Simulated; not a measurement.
# Al2O3: altered inputs and their outcomes

This session on Al2O3 sets out to alter the input in ways that users do by mistake, and trace each outcome to its cause.

Computed with an electronic-structure code (DFT r2SCAN, scalar-relativistic, plane waves, PAW for the base; runs at other levels say so in their headings and inputs, unless a step's input says otherwise).

1 further run of the same task is left out (set aside as unsound or not needed). Runs told in other sessions of the task aren't counted.

## Step 1: The structure to begin with

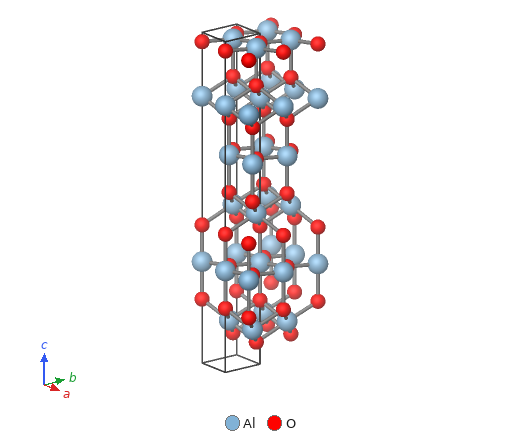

Start, viewed slightly off an axis; aluminium light blue, oxygen red. 2×2×1 cells are drawn. The cell drawn here is the conventional one.

Coordinates:

```cif
data_structure
_symmetry_space_group_name_H-M 'R3m:H'
_symmetry_Int_Tables_number 160
_cell_length_a 3.0017
_cell_length_b 3.0017
_cell_length_c 17.3001
_cell_angle_alpha 90.000
_cell_angle_beta 90.000
_cell_angle_gamma 120.000
_cell_volume 134.99
loop_
_atom_site_label
_atom_site_type_symbol
_atom_site_symmetry_multiplicity
_atom_site_Wyckoff_symbol
_atom_site_fract_x
_atom_site_fract_y
_atom_site_fract_z
_atom_site_occupancy
Al1 Al 3 a 0.66667 0.33333 0.14039 1
Al2 Al 3 a 0.00000 0.00000 0.30674 1
O1 O 3 a 0.66667 0.33333 0.30516 1
O2 O 3 a 0.33333 0.66667 0.08454 1
O3 O 3 a 0.00000 0.00000 0.19349 1
```

Source of the structure: the Materials Project (structure only). It is taken as it stands there.

## Step 2: The base input

The input, input.yaml:

```yaml
crystal:
  lattice:
    - [1.500843248, 0.8665122532, 5.76671378]
    - [-1.500843248, 0.8665122532, 5.76671378]
    - [0.0, -1.7330245065, 5.76671378]
  atoms:
    - { symbol: Al, position: [0.80706128, 0.80706128, 0.80706128] }
    - { symbol: Al, position: [0.30673961, 0.30673961, 0.30673961] }
    - { symbol: O, position: [0.97182741, 0.97182741, 0.97182741] }
    - { symbol: O, position: [0.41787587, 0.41787587, 0.41787587] }
    - { symbol: O, position: [0.19349481, 0.19349481, 0.19349481] }
basis:
  ecutwfc: 500
kpoints:
  mp_grid: { grid: [12, 12, 12] }
hamiltonian:
  xc: r2scan
scf:
  occupations: { method: gaussian, width: 0.02 }
output:
  forces: true
  stress: true
  eigenvalues: true
  populations: true
  write_density: true
  write_potential: true
  elf: true
  volumetric_format: npy
```

It was run beforehand and gave: -558.9561 eV/atom at zero smearing, pressure 0.68 GPa, largest force 0.023 eV/Å, gap on the mesh 5.09 eV, in 8 SCF cycles and 23 s.

Besides its fault, a trial may differ from the base in small things (no populations, a cap on cycles, a coarser mesh, a wider smearing) that keep it short.

## Step 3: Trial 1: an altered input

The input, input.yaml:

```yaml
crystal:
  lattice:
    - [1.500843248, 0.8665122532, 5.76671378]
    - [-1.500843248, 0.8665122532, 5.76671378]
    - [0.0, -1.7330245065, 5.76671378]
  atoms:
    - { symbol: Al, position: [0.80706128, 0.80706128, 0.80706128] }
    - { symbol: Al, position: [0.19349481, 0.19349481, 0.19349481] }
    - { symbol: O, position: [0.97182741, 0.97182741, 0.97182741] }
    - { symbol: O, position: [0.41787587, 0.41787587, 0.41787587] }
    - { symbol: O, position: [0.30673961, 0.30673961, 0.30673961] }
basis:
  ecutwfc: 500
kpoints:
  mp_grid: { grid: [12, 12, 12] }
hamiltonian:
  xc: r2scan
scf:
  occupations: { method: gaussian, width: 0.1 }
  max_iter: 51
output:
  forces: true
  stress: true
  eigenvalues: true
```

The run is started by

```bash
$ dft run input.yaml --threads 1 --pin off --max-ram 2560MiB --backend cpu --events-out ev --progress --plain --runs-dir out
```

Log, shortened:

```text
Warning: RAYON_NUM_THREADS=1 ignored (pool sized by the plan → 1); use --threads N
[...]
Pseudopotentials: kind: paw
Pseudopotential: Al, paw, valence charge 3, recommended cutoff 500 eV (meta_gga), Al.paw
Pseudopotential: O, paw, valence charge 6, recommended cutoff 500 eV (meta_gga), O.paw
Functional definition: r2SCAN
[...]
Crystal: 5 atoms, lattice volume = 44.998 Å³
Basis set: ecut = 500 eV, 1167 PW (Γ), FFT grids on a1−a3, a2−a3, a3, exchange–correlation on 96×96×180 points (64 copies of the dense FFT grid, shifted against one another)
Bands: 17, of which v1, the nominal top of the filled ones, is band 12 counted from 1 (11 counted from 0)
Symmetry: 6 space group operations
Space group: R3m (ITA 160), of the structure as read, at distance tolerance 3.6e-5 Å
k-points: 189 of 1728 (time reversal used)
[...]
SCF iter   1: F=—  HF=-2769.586612 eV  |F-HF|=—  |Δ(HF+E_count)|=         —  Δρ=2.11e-2  dr2=4.78e-1  dr2_τ=1.91e-1  ethr=1.77e-3  ⟨swp⟩=7.1  Hψ=20341  notcnv=0  defer=2
[...]
SCF iter  10: F=-2769.690643 eV  HF=-2769.690643 eV  |F-HF|=1.60e-8  |Δ(HF+E_count)|=   4.85e-8  Δρ=4.51e-6  dr2=2.70e-8  dr2_τ=3.07e-10  ethr=4.17e-10  ⟨swp⟩=9.0  Hψ=15204  notcnv=0
[...]
SCF converged after 10 iterations
Free energy (F): -2769.690643 eV
[...]
E sigma→0 (E₀):  -2769.679573 eV
Entropy (-TS):   -0.022141 eV (-4.428 meV/atom)
Fermi energy:    9.773441 eV
[...]
--- Forces (eV/Å), atoms counted from 1 ---
  atom   1  Al     0.00000000     0.00000000   -16.89420181
  atom   2  Al     0.00000000    -0.00000000    16.33479371
  atom   3  O      0.00000000    -0.00000000     1.03709348
  atom   4  O     -0.00000000    -0.00000000     4.49436665
  atom   5  O     -0.00000000     0.00000000    -4.97235251
[...]
--- Stress (GPa, compression-positive) ---
       83.850700       0.000000      -0.000000
        0.000000      83.850700      -0.000000
        0.000000      -0.000000      89.025073
  P = ⅓ Tr σ = 85.5755 GPa (855.755 kbar)
--- Band table (eV; the first three rows and the last of 189) ---
  k-point 0: bands = ["-14.9812", "-11.5914", "-5.0490", "-2.2536", "2.7783", "2.7783", "3.4611", "5.6423", "5.6423", "5.7880", "9.0989", "9.8238", "9.8238", "12.2065", "15.2226", "15.2226", "17.4947"]
[...]
```

It took 15 s on 1 thread of Intel Xeon 6975P-C (Granite Rapids), shared host; peak memory 0.59 GiB.

What went wrong: The run ends without an error, yet its numbers are not those of the crystal and state that were meant. The fault is two atoms' positions swapped. Two unlike atoms sit on each other's sites. It gives an energy at zero smearing 5.02 eV per atom above the sound run's, a pressure of 85.6 GPa against 0.7, a largest force of 16.89 eV/Å against 0.02 and no gap against 5.09 eV. The cure is the atoms on their own sites.

## Step 4: Trial 2: an altered input

input.yaml: that of step 2 with these lines changed.

```diff
@@ -10,3 +10,2 @@
     - { symbol: O, position: [0.41787587, 0.41787587, 0.41787587] }
-    - { symbol: O, position: [0.19349481, 0.19349481, 0.19349481] }
 basis:
@@ -18,3 +17,3 @@
 scf:
-  occupations: { method: gaussian, width: 0.02 }
+  occupations: { method: fixed }
 output:
@@ -23,6 +22 @@
   eigenvalues: true
-  populations: true
-  write_density: true
-  write_potential: true
-  elf: true
-  volumetric_format: npy
```

The run is started by

```bash
$ dft run input.yaml --threads 1 --pin off --max-ram 2560MiB --backend cpu --events-out ev --progress --plain --runs-dir out
```

Log, shortened:

```text
Warning: RAYON_NUM_THREADS=1 ignored (pool sized by the plan → 1); use --threads N
[...]
Pseudopotentials: kind: paw
Pseudopotential: Al, paw, valence charge 3, recommended cutoff 500 eV (meta_gga), Al.paw
Pseudopotential: O, paw, valence charge 6, recommended cutoff 500 eV (meta_gga), O.paw
Functional definition: r2SCAN
[...]
Crystal: 4 atoms, lattice volume = 44.998 Å³
Basis set: ecut = 500 eV, 1167 PW (Γ), FFT grids on a1−a3, a2−a3, a3, exchange–correlation on 96×96×180 points (64 copies of the dense FFT grid, shifted against one another)
Bands: 13, of which v1, the nominal top of the filled ones, is band 9 counted from 1 (8 counted from 0)
Symmetry: 6 space group operations
Space group: R3m (ITA 160), of the structure as read, at distance tolerance 3.6e-5 Å
k-points: 189 of 1728 (time reversal used)
[...]
SCF iter   8: F=-2221.607180 eV  HF=-2221.607180 eV  |F-HF|=9.68e-9  |Δ(HF+E_count)|=   8.50e-8  Δρ=4.36e-6  dr2=7.81e-9  dr2_τ=1.63e-10  ethr=5.56e-10  ⟨swp⟩=6.7  Hψ=14192  notcnv=0
[...]
SCF converged after 8 iterations
Free energy (F): -2221.607180 eV
[...]
E sigma→0 (E₀):  -2221.607180 eV
Fermi energy:    9.899086 eV
[...]
--- Forces (eV/Å), atoms counted from 1 ---
  atom   1  Al     0.00000000    -0.00000000     0.55884928
  atom   2  Al     0.00000000     0.00000000    -0.34794645
  atom   3  O      0.00000000    -0.00000000     0.23129003
  atom   4  O     -0.00000000     0.00000000    -0.44233740
[...]
--- Stress (GPa, compression-positive) ---
        2.496081       0.000000       0.000000
        0.000000       2.496081      -0.000000
        0.000000      -0.000000       2.993617
  P = ⅓ Tr σ = 2.6619 GPa (26.619 kbar)
--- Band table (eV; the first three rows and the last of 189) ---
  k-point 0: bands = ["-15.1419", "-13.1505", "-0.7058", "1.4042", "1.4042", "3.0285", "3.9479", "3.9479", "5.3488", "11.9642", "12.7234", "18.3431", "18.8062"]
[...]
```

It took 15 s on 1 thread of Intel Xeon 6975P-C (Granite Rapids), shared host; peak memory 0.56 GiB.

**Diagnosis.** The run finishes without an error. The fault is an atom left out of the cell, with fixed occupations. The cell lacks one atom of the formula. What is left is metallic, which fixed occupations cannot describe. It gives a pressure of 2.7 GPa against 0.7, a largest force of 0.56 eV/Å against 0.02 and no gap against 5.09 eV. Remedy: the whole cell, and a smearing where it is needed.

## Step 5: Trial 3: the input is changed

input.yaml: that of step 2 with these lines changed.

```diff
@@ -19,2 +19,5 @@
   occupations: { method: gaussian, width: 0.02 }
+  max_iter: 2
+  convergence: { accept_max_iter: true }
+  initial_density: { chi_scale: 0, normalization: atom }
 output:
@@ -23,6 +26 @@
   eigenvalues: true
-  populations: true
-  write_density: true
-  write_potential: true
-  elf: true
-  volumetric_format: npy
```

The run is started by

```bash
$ dft run input.yaml --threads 1 --pin off --max-ram 2560MiB --backend cpu --events-out ev --progress --plain --runs-dir out
```

Log:

```text
Warning: output.stress: scf.convergence.accept_max_iter lets an SCF close with its threshold on dr2 unmet. What such a close leaves in the stress no threshold then bounds, and a free energy that looks settled does not show it. To mend it, remove scf.convergence.accept_max_iter
settings of this run that can trade accuracy for cost: scf.convergence.accept_max_iter: true. Do not mix this run's numbers with those of runs without the same settings; the input reference describes each key
Warning: RAYON_NUM_THREADS=1 ignored (pool sized by the plan → 1); use --threads N
basis.fft_grid_basis auto: the FFT boxes are laid along the combinations [[1, 0, -1], [0, 1, -1], [0, 0, 1]] of the cell's own vectors, 3.002, 3.002 and 6.021 Å long. The dense box has 24×24×45 points. Along the cell's own vectors, as sized, it would have 45×45×45, 3.52 times as many. Of the 6 symmetry operations that the crystal satisfies within crystal.symmetry.tolerance (time reversal apart; of a slab, those that keep its plane) the dense box along the cell's own vectors carries 6, and the one as laid loses 4 of those. basis.fft_grid_basis: typed keeps the cell's own vectors: state it where this run's energies or levels are differenced outside the engine with another run's, or held beside a run that keeps those vectors.
Engine: dft, x86_64-unknown-linux-gnu
Pseudopotentials: kind: paw
Pseudopotential: Al, paw, valence charge 3, recommended cutoff 500 eV (meta_gga), Al.paw
Pseudopotential: O, paw, valence charge 6, recommended cutoff 500 eV (meta_gga), O.paw
Functional definition: r2SCAN
  parameter k0 = 0.174
  parameter k1 = 0.065
  parameter a1 = 4.9479
  exchange = r2scan_x(k0 = k0, k1 = k1, a1 = a1)
  correlation = r2scan_c
Crystal: 5 atoms, lattice volume = 44.998 Å³
Basis set: ecut = 500 eV, 1167 PW (Γ), FFT grids on a1−a3, a2−a3, a3, exchange–correlation on 96×96×180 points (64 copies of the dense FFT grid, shifted against one another)
Bands: 17, of which v1, the nominal top of the filled ones, is band 12 counted from 1 (11 counted from 0)
Symmetry: 6 space group operations
Space group: R3m (ITA 160), of the structure as read, at distance tolerance 3.6e-5 Å
k-points: 189 of 1728 (time reversal used)
Non-local potential: Al, projectors of the file, l = 0: 2, l = 1: 2, l = 2: 1
Non-local potential: O, projectors of the file, l = 0: 2, l = 1: 2, l = 2: 1
PAW form: soft (Blöchl's): semilocal exchange-correlation on the pseudo side does not see the compensation charge
PAW frozen core: Al, regenerated for the run's functional (the file was generated under x = pbe(κ = 0.804, μ = 0.2195149727645171), c = pbe(β = 0.06672455060314922))
PAW frozen core: O, regenerated for the run's functional (the file was generated under x = pbe(κ = 0.804, μ = 0.2195149727645171), c = pbe(β = 0.06672455060314922))
PAW one-centre angular grid: Al, 302 points (default); XC on 160 Gauss nodes
PAW one-centre angular grid: O, 302 points (default); XC on 160 Gauss nodes
Initial density: superposition of atomic densities (neutral atoms: chi_scale 0, normalization atom)
Initial wavefunctions: pseudopotential atomic-orbital guess
Functional: x = r2scan, c = r2scan; τ floored in thin density (d = 2e-4 eV/Å³)
SCF iter   1: F=—  HF=-2798.220059 eV  |F-HF|=—  |Δ(HF+E_count)|=         —  Δρ=1.80e-1  dr2=1.42e1  dr2_τ=1.38e0  ethr=3.10e-3  ⟨swp⟩=4.0  Hψ=38369  notcnv=0
preconditioner: auto → none  [insulator: Δε(μ)=6.861 eV  Ē_g=19.564 eV  σ=0.020 eV  W_gap=1.00  n_scr=10 (ndim 8)  ℏωp=27.1 eV  f_vac=0.000  D(μ)=0.00/eV (n_scr^D=0)  ε∞_Penn≈2.9]
SCF iter   2: F=-2794.364044 eV  HF=-2794.858901 eV  |F-HF|=4.95e-1  |Δ(HF+E_count)|=    3.36e0  Δρ=8.12e-2  dr2=1.12e0  dr2_τ=5.90e-1  ethr=3.10e-3  ⟨swp⟩=5.0  Hψ=29108  notcnv=0
stopped at the declared iteration budget: scf.max_iter = 2 spent with dr2 = 1.1e0 eV against the standard gate 1.0e-7 eV (scf.convergence.accept_max_iter; the run is reported unconverged — every observable carries the unconverged density's error)
SCF 1 stopped at its iteration budget after 2 iterations (unconverged): F = -2794.364044 eV  dr2 = 1.12e0
SCF stopped at the declared iteration budget after 2 iterations (unconverged)
the last check of whether an eigenvalue changes by more than its tolerance under the output density was not made (not_closed_by_the_thresholds)
Free energy (F): -2794.364044 eV
Harris-Foulkes:  -2794.858901 eV  (|F-HF|=4.95e-1)
Internal energy: -2794.364044 eV  (E = F + TS)
E sigma→0 (E₀):  -2794.364044 eV
Fermi energy:    10.200000 eV
--- Per-component energies (eV) ---
  E_band       = 10.590061
  E_kinetic    = 585.796905
  E_local      = -1007.090362  (includes V_loc(G=0)·N_el)
  E_nonlocal   = 153.340686
  E_hartree    = 366.285347
  E_xc         = -299.121218
  E_vxc        = -387.003782  (∫ρ·V_xc dr)
  E_paw        = -1424.411280  (= ΣΔE_a)
  E_vpaw       = -116.666979  (= ΣTr[D̂ρ^β])
  E_aug_tail   = 0.003151  (compensation charges beyond the density's cutoff)
  E_vtau       = 23.370767  (kinetic-family band-sum trace: ∫τ·v_τ [+ j·A + Jᵃ·Aᵃ] dr)
  E_ewald      = -1168.951235
  E_core_change = -0.216039  (= ΣΔE_core)
  E_smearing   = -0.000000  (= −TS)
  E_closure    = 0.000000  (closes the sum)
  Σ components = -2794.364044   (vs F -2794.364044, Δ=0.00e0)
--- Forces (eV/Å), atoms counted from 1 ---
  atom   1  Al    -0.00000000     0.00000000    -0.03034815
  atom   2  Al     0.00000000     0.00000000    -0.00461091
  atom   3  O      0.00000000    -0.00000000     0.00799728
  atom   4  O     -0.00000000     0.00000000    -0.05125610
  atom   5  O      0.00000000    -0.00000000     0.05767166
  max |Σ_I F_I| component: 2.05e-2 eV/Å
--- Stress (GPa, compression-positive) ---
        5.048962       0.000000       0.000000
        0.000000       5.048962       0.000000
        0.000000       0.000000       4.343849
  P = ⅓ Tr σ = 4.8139 GPa (48.139 kbar)
--- Band table (eV; the first three rows and the last of 189) ---
  k-point 0: bands = ["-13.1555", "-11.3264", "-10.1374", "2.5398", "3.1240", "3.8454", "3.8454", "5.8700", "5.8700", "6.8510", "6.8510", "7.9285", "12.4715", "15.9550", "16.2009", "20.9288", "20.9288"]
  k-point 1: bands = ["-13.0804", "-11.2857", "-10.1065", "2.3472", "3.0737", "3.7962", "3.8362", "5.7326", "5.7761", "6.5460", "6.8587", "7.8221", "12.9100", "16.2159", "16.3811", "20.6688", "21.1618"]
  k-point 2: bands = ["-12.8656", "-11.1695", "-10.0283", "1.8759", "2.8458", "3.6662", "3.7743", "5.2734", "5.5448", "6.1122", "6.8581", "7.5520", "13.8601", "16.5644", "17.0273", "20.1253", "20.7859"]
  k-point 188: bands = ["-12.8826", "-12.0027", "-9.6631", "1.4185", "3.8286", "3.8286", "5.6017", "5.9510", "5.9510", "5.9960", "6.7857", "6.7857", "13.9873", "14.8632", "15.8777", "20.8504", "20.8504"]
settings of this run that can trade accuracy for cost: scf.convergence.accept_max_iter: true. Do not mix this run's numbers with those of runs without the same settings; the input reference describes each key
```

Run time: 14 s. Hardware: 1 thread of Intel Xeon 6975P-C (Granite Rapids), shared host; peak memory 0.55 GiB.

Cause: The run did not converge. The fault is an unconverged density accepted at the iteration limit. The numbers come from a density that isn't self-consistent. The cure is a higher limit and no acceptance.

## Step 6: Trial 4

input.yaml: that of step 2 with these lines changed.

```diff
@@ -17,2 +17,3 @@
   xc: r2scan
+  hubbard: { sites: [{ species: Fe, l: d, u_eff: 4.0 }] }
 scf:
@@ -23,6 +24 @@
   eigenvalues: true
-  populations: true
-  write_density: true
-  write_potential: true
-  elf: true
-  volumetric_format: npy
```

The run is started by

```bash
$ dft run input.yaml --threads 1 --pin off --max-ram 2560MiB --backend cpu --events-out ev --progress --plain --runs-dir out
```

Log:

```text
Error: inconsistent input (hamiltonian.hubbard.sites[].species, crystal.atoms): hamiltonian.hubbard: Fe is not a species of this cell
```

It took 0.11 s on 1 thread of Intel Xeon 6975P-C (Granite Rapids), shared host; peak memory 0.085 GiB.

What went wrong: The input was turned down. The fault is a Hubbard U on a species that isn't in the cell. The entry names no atom of the cell. Remedy: the entry removed.

[end of part 1 of 2]
